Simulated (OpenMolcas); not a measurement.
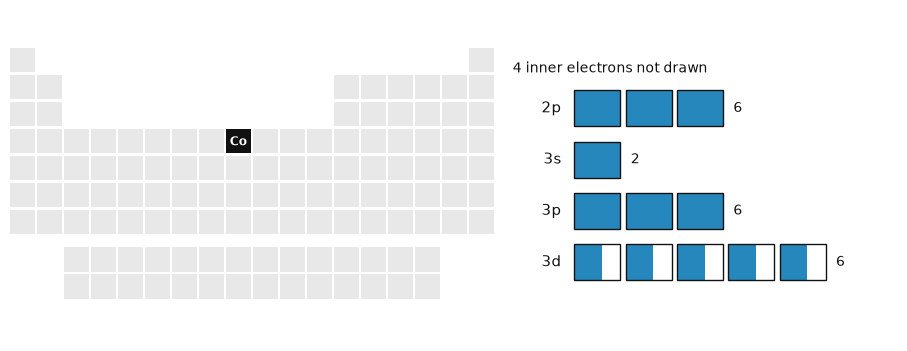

Left, the place of cobalt in the periodic table; right, the outer shells of the leading configuration of the lowest level: a box for each of the 2l + 1 orbitals, shaded by the share of the shell that is filled, with the electron count at the right.

## Multiconfigurational calculation for Co³⁺ (part 1 of 2)

- system: Co³⁺, among 4 point charges of −2.5 e at 2.15 Å, square (D4h), whose field is part of the energies.
- method: state-averaged CASSCF, active space 6 electrons in the shell 3d, basis ANO-RCC-VDZP, DKH2 scalar Hamiltonian, spin-orbit coupling by RASSI with atomic mean-field integrals (OpenMolcas)

### Input
```
&GATEWAY
Coord
1

Co 0.0 0.0 0.0
Basis=ANO-RCC-VDZP
Group=XYZ
NoMove
AngMom=0.0 0.0 0.0
AMFI
XField
2 Angstrom 0
2.150000 0.000000 0.000000 -2.500000
0.000000 2.150000 0.000000 -2.500000
&SEWARD
&RASSCF
FileOrb=start.orb
Symmetry=1
Spin=5
nActEl=6 0 0
Inactive=3 6
Ras2=5 0
CIRoot=5 5 1
SDav=5
CIMx=300
Iter=120 100
PrWF=0.3
OrbListing=Nothing
MaxOrb=0
>>> COPY $Project.JobIph JOB001
&RASSCF
FileOrb=start.orb
Symmetry=1
Spin=3
nActEl=6 0 0
Inactive=3 6
Ras2=5 0
CIRoot=45 45 1
SDav=45
CIMx=300
Iter=120 100
PrWF=0.3
OrbListing=Nothing
MaxOrb=0
>>> COPY $Project.JobIph JOB002
&RASSCF
FileOrb=start.orb
Symmetry=1
Spin=1
nActEl=6 0 0
Inactive=3 6
Ras2=5 0
CIRoot=50 50 1
SDav=50
CIMx=300
Iter=120 100
PrWF=0.3
OrbListing=Nothing
MaxOrb=0
>>> COPY $Project.JobIph JOB003
&RASSI
NrOfJobIphs=3 5 45 50
1 2 3 4 5
1 2 3 4 5 6 7 8 9 10 11 12 13 14 15 16 17 18 19 20 21 22 23 24 25 26 27
28 29 30 31 32 33 34 35 36 37 38 39 40 41 42 43 44 45
1 2 3 4 5 6 7 8 9 10 11 12 13 14 15 16 17 18 19 20 21 22 23 24 25 26 27
28 29 30 31 32 33 34 35 36 37 38 39 40 41 42 43 44 45 46 47 48 49 50
IphNames
JOB001
JOB002
JOB003
EJob
SpinOrbit
DIPRint=1.0
SOCoupling=1000.0
Subsets=2
Property=9
'ANGMOM' 1 'ANGMOM' 2 'ANGMOM' 3 'MLTPL  1' 1 'MLTPL  1' 2 'MLTPL  1' 3
'AMFI' 1 'AMFI' 2 'AMFI' 3
SOProperty=3
'ANGMOM' 1 'ANGMOM' 2 'ANGMOM' 3
```

The file start.orb holds starting orbitals from an earlier step. A driver script formed the levels outside the program, from RASSI's spin-orbit matrix and the active-space energies, averaged over the components of each term or state.

Hardware: 1 thread of Arm Neoverse V2, 24 GiB of memory available, shared host.

Launched with:
```bash
OMP_NUM_THREADS=1 MOLCAS_MEM=1689 MOLCAS_PROJECT=a pymolcas a.inp > a.log  # once for each step of the input, in one work folder
```

### Output (extracts)
```
--- SEWARD ---
Basis set label: CO.ANO-RCC...5S4P2D1F.

      Electronic valence basis set:
      ------------------
      Associated Effective Charge  27.000000 au
      Associated Actual Charge     27.000000 au
      Nuclear Model: Point charge

      Shell  nPrim  nBasis  Cartesian Spherical Contaminant
         s      21       5        X
         p      15       4        X
         d      10       2                 X
         f       6       1                 X
                  Relativistic Douglas-Kroll-Hess integrals:
                    - DKH order of Hamiltonian: 2
                    - DKH order of Properties : 0
                  Atomic mean-field integrals
--- RASSCF ---
Wave function specifications:
      -----------------------------

      Number of closed shell electrons          18
      Number of electrons in active shells       6
      Max number of holes in RAS1 space          0
      Max nr of electrons in RAS3 space          0
      Number of inactive orbitals                9
      Number of active orbitals                  5
      Number of secondary orbitals              20
      Spin quantum number                      2.0
      State symmetry                             1
Orbital specifications:
      -----------------------

      Symmetry species                           1   2
                                                ag  au
      Frozen orbitals                            0   0
      Inactive orbitals                          3   6
      Active orbitals                            5   0
      RAS1 orbitals                              0   0
      RAS2 orbitals                              5   0
      RAS3 orbitals                              0   0
      Secondary orbitals                         7  13
      Deleted orbitals                           0   0
      Number of basis functions                 15  19
      Number of CSFs                             5
      Number of root(s) required                 5
      Iter CI   SX   CI       RASSCF       Energy    max ROT     max BLB   max BLB  Level Ln srch  Step   QN
          iter iter root      energy       change     param      element    value   shift minimum  type update
 Nr of preliminary CI iterations:   1
      Total energies have been shifted. Add                -1000.00 au
        1   1    7    0  -396.89311833    0.00E+00   1.85E-01*   8  15 1  5.56E-01*  0.00   0.00    SX    NO
        2   1    7    0  -397.17985938   -2.87E-01* -6.69E-02    6  12 2  3.58E-01*  0.39   0.00    SX    NO
        3   1    7    0  -397.22708816   -4.72E-02*  3.39E-02    5  11 2 -1.19E-01*  0.17   0.00    SX    NO
        4   1    7    0  -397.23445950   -7.37E-03* -2.00E-02    6  12 2  7.36E-02*  0.27   0.00    SX    NO
        5   1    6    0  -397.23708863   -2.63E-03* -6.55E-03    5  11 2 -3.95E-02*  0.21   0.65    QN   YES
        6   1    5    0  -397.23815118   -1.06E-03*  4.52E-04    5  11 2 -7.73E-04*  0.23   1.01    QN   YES
        7   1    5    0  -397.23815189   -7.12E-07*  1.74E-04    6  13 1 -1.41E-04*  0.23   1.27    QN   YES
        8   1    4    0  -397.23815194   -5.18E-08* -9.65E-06    6  13 1 -2.12E-05   0.23   1.04    QN   YES
        9   1    3    0  -397.23815194   -3.32E-10  -1.24E-06    6  13 1 -2.66E-06   0.23   1.12    QN   YES
      Convergence after  9 iterations
       10   1    3    0  -397.23815194   -5.91E-12  -1.24E-06    5  12 1  2.81E-07   0.23   1.12    QN   YES
      Natural orbitals and occupation numbers for root  1
      sym 1:   1.000000   2.000000   1.000000   1.000000   1.000000
      Natural orbitals and occupation numbers for root  2
      sym 1:   1.000000   1.000000   1.000000   2.000000   1.000000
      Natural orbitals and occupation numbers for root  3
      sym 1:   1.000000   2.000000   1.000000   1.000000   1.000000
::    RASSCF root number  1 Total energy:  -1397.26618838
::    RASSCF root number  2 Total energy:  -1397.25277219
::    RASSCF root number  3 Total energy:  -1397.25277219
::    RASSCF root number  4 Total energy:  -1397.21645302
::    RASSCF root number  5 Total energy:  -1397.20257392
--- RASSCF ---
Wave function specifications:
      -----------------------------

      Number of closed shell electrons          18
      Number of electrons in active shells       6
      Max number of holes in RAS1 space          0
      Max nr of electrons in RAS3 space          0
      Number of inactive orbitals                9
      Number of active orbitals                  5
      Number of secondary orbitals              20
      Spin quantum number                      1.0
      State symmetry                             1
Orbital specifications:
      -----------------------

      Symmetry species                           1   2
                                                ag  au
      Frozen orbitals                            0   0
      Inactive orbitals                          3   6
      Active orbitals                            5   0
      RAS1 orbitals                              0   0
      RAS2 orbitals                              5   0
      RAS3 orbitals                              0   0
      Secondary orbitals                         7  13
      Deleted orbitals                           0   0
      Number of basis functions                 15  19
      Number of CSFs                            45
      Number of root(s) required                45
      Iter CI   SX   CI       RASSCF       Energy    max ROT     max BLB   max BLB  Level Ln srch  Step   QN
          iter iter root      energy       change     param      element    value   shift minimum  type update
 Nr of preliminary CI iterations:   1
      Total energies have been shifted. Add                -1000.00 au
        1   1    5    0  -397.05938751    0.00E+00  -9.35E-03    8  15 1 -2.24E-02*  0.22   0.00    SX    NO
        2   1    6    0  -397.06004360   -6.56E-04* -3.08E-03    5  11 2 -1.91E-02*  0.20   0.00    SX    NO
        3   1    6    0  -397.06015400   -1.10E-04* -2.25E-03    5  11 2  7.52E-03*  0.21   0.00    SX    NO
        4   1    6    0  -397.06018807   -3.41E-05* -1.22E-03    6  10 2 -5.07E-03*  0.21   0.00    SX    NO
        5   1    6    0  -397.06019930   -1.12E-05* -4.59E-04    5  11 2  2.82E-03*  0.21   0.63    QN   YES
        6   1    4    0  -397.06020511   -5.81E-06*  6.29E-06    4  11 1 -1.09E-05   0.21   1.00    QN   YES
        7   1    4    0  -397.06020511   -4.86E-10   2.13E-06    6  10 2 -4.13E-06   0.21   1.24    QN   YES
      Convergence after  7 iterations
        8   1    4    0  -397.06020511   -2.73E-11   2.13E-06    5  12 1  2.18E-07   0.21   1.24    QN   YES
      Natural orbitals and occupation numbers for root  1
      sym 1:   1.717304   1.941978   1.000641   1.000641   0.339436
      Natural orbitals and occupation numbers for root  2
      sym 1:   1.194529   1.670536   1.472701   1.159498   0.502736
      Natural orbitals and occupation numbers for root  3
      sym 1:   1.194529   1.670536   1.159498   1.472701   0.502736
::    RASSCF root number  1 Total energy:  -1397.14376364
::    RASSCF root number  2 Total energy:  -1397.14252939
::    RASSCF root number  3 Total energy:  -1397.14252939
::    RASSCF root number  4 Total energy:  -1397.13921149
::    RASSCF root number  5 Total energy:  -1397.13866729
::    RASSCF root number  6 Total energy:  -1397.13678154
::    RASSCF root number  7 Total energy:  -1397.13678154
::    RASSCF root number  8 Total energy:  -1397.13230974
::    RASSCF root number  9 Total energy:  -1397.12641052
::    RASSCF root number 10 Total energy:  -1397.12641052
::    RASSCF root number 11 Total energy:  -1397.12529192
::    RASSCF root number 12 Total energy:  -1397.12331439
::    RASSCF root number 13 Total energy:  -1397.12309874
::    RASSCF root number 14 Total energy:  -1397.12309874
::    RASSCF root number 15 Total energy:  -1397.12087910
::    RASSCF root number 16 Total energy:  -1397.11480807
::    RASSCF root number 17 Total energy:  -1397.11178850
::    RASSCF root number 18 Total energy:  -1397.11178850
::    RASSCF root number 19 Total energy:  -1397.10615435
::    RASSCF root number 20 Total energy:  -1397.10261245
::    RASSCF root number 21 Total energy:  -1397.10261245
::    RASSCF root number 22 Total energy:  -1397.09621314
::    RASSCF root number 23 Total energy:  -1397.08937211
::    RASSCF root number 24 Total energy:  -1397.08937211
::    RASSCF root number 25 Total energy:  -1397.08463219
::    RASSCF root number 26 Total energy:  -1397.07600090
::    RASSCF root number 27 Total energy:  -1397.07600090
::    RASSCF root number 28 Total energy:  -1397.07487986
::    RASSCF root number 29 Total energy:  -1397.07424251
::    RASSCF root number 30 Total energy:  -1397.07324169
--- RASSCF ---
Wave function specifications:
      -----------------------------

      Number of closed shell electrons          18
      Number of electrons in active shells       6
      Max number of holes in RAS1 space          0
      Max nr of electrons in RAS3 space          0
      Number of inactive orbitals                9
      Number of active orbitals                  5
      Number of secondary orbitals              20
      Spin quantum number                      0.0
      State symmetry                             1
Orbital specifications:
      -----------------------

      Symmetry species                           1   2
                                                ag  au
      Frozen orbitals                            0   0
      Inactive orbitals                          3   6
      Active orbitals                            5   0
      RAS1 orbitals                              0   0
      RAS2 orbitals                              5   0
      RAS3 orbitals                              0   0
      Secondary orbitals                         7  13
      Deleted orbitals                           0   0
      Number of basis functions                 15  19
      Number of CSFs                            50
      Number of root(s) required                50
      Iter CI   SX   CI       RASSCF       Energy    max ROT     max BLB   max BLB  Level Ln srch  Step   QN
          iter iter root      energy       change     param      element    value   shift minimum  type update
 Nr of preliminary CI iterations:   1
      Total energies have been shifted. Add                -1000.00 au
        1   1    6    0  -396.97164005    0.00E+00   4.54E-03    4  11 1 -1.05E-02*  0.20   0.00    SX    NO
        2   1    6    0  -396.97180098   -1.61E-04* -1.76E-03    4  12 2 -9.68E-03*  0.19   0.00    SX    NO
        3   1    6    0  -396.97182959   -2.86E-05* -1.22E-03    4  12 2  4.00E-03*  0.20   0.00    SX    NO
        4   1    6    0  -396.97183883   -9.24E-06* -6.97E-04    6  10 2 -2.71E-03*  0.19   0.00    SX    NO
        5   1    6    0  -396.97184204   -3.21E-06* -2.63E-04    4  12 2  1.55E-03*  0.20   0.63    QN   YES
        6   1    4    0  -396.97184381   -1.77E-06*  4.08E-06    6  10 2 -5.59E-06   0.19   1.00    QN   YES
        7   1    3    0  -396.97184381   -9.69E-11   1.41E-06    6  10 2 -1.85E-06   0.19   1.26    QN   YES
      Convergence after  7 iterations
        8   1    3    0  -396.97184381   -7.05E-12   1.41E-06    4  12 2  1.21E-07   0.19   1.26    QN   YES
      Natural orbitals and occupation numbers for root  1
      sym 1:   0.723216   1.987399   1.002759   1.002759   1.283866
      Natural orbitals and occupation numbers for root  2
      sym 1:   0.787293   1.993415   1.001318   1.001318   1.216657
      Natural orbitals and occupation numbers for root  3
      sym 1:   1.520046   1.287940   1.644900   0.466767   1.080346
::    RASSCF root number  1 Total energy:  -1397.09275183
::    RASSCF root number  2 Total energy:  -1397.09249712
::    RASSCF root number  3 Total energy:  -1397.08220740
::    RASSCF root number  4 Total energy:  -1397.08220740
::    RASSCF root number  5 Total energy:  -1397.07971624
::    RASSCF root number  6 Total energy:  -1397.07491404
::    RASSCF root number  7 Total energy:  -1397.07491404
::    RASSCF root number  8 Total energy:  -1397.07372893
::    RASSCF root number  9 Total energy:  -1397.07152267
::    RASSCF root number 10 Total energy:  -1397.06988261
::    RASSCF root number 11 Total energy:  -1397.06816511
::    RASSCF root number 12 Total energy:  -1397.06730714
::    RASSCF root number 13 Total energy:  -1397.06730714
::    RASSCF root number 14 Total energy:  -1397.05561585
::    RASSCF root number 15 Total energy:  -1397.05561585
::    RASSCF root number 16 Total energy:  -1397.05345287
::    RASSCF root number 17 Total energy:  -1397.05039447
::    RASSCF root number 18 Total energy:  -1397.04696212
::    RASSCF root number 19 Total energy:  -1397.04580613
::    RASSCF root number 20 Total energy:  -1397.04580613
::    RASSCF root number 21 Total energy:  -1397.04473207
::    RASSCF root number 22 Total energy:  -1397.04461734
::    RASSCF root number 23 Total energy:  -1397.04169319
::    RASSCF root number 24 Total energy:  -1397.03579656
::    RASSCF root number 25 Total energy:  -1397.03077835
::    RASSCF root number 26 Total energy:  -1397.00948951
::    RASSCF root number 27 Total energy:  -1397.00948951
::    RASSCF root number 28 Total energy:  -1397.00600869
::    RASSCF root number 29 Total energy:  -1397.00600869
::    RASSCF root number 30 Total energy:  -1396.97849426
```

(Continued in part 2.) Outcome of the run: converged.

The OpenMolcas run behind this took 19 s of wall time on one thread of Arm Neoverse V2. The machine was shared with other jobs, which can slow a run.
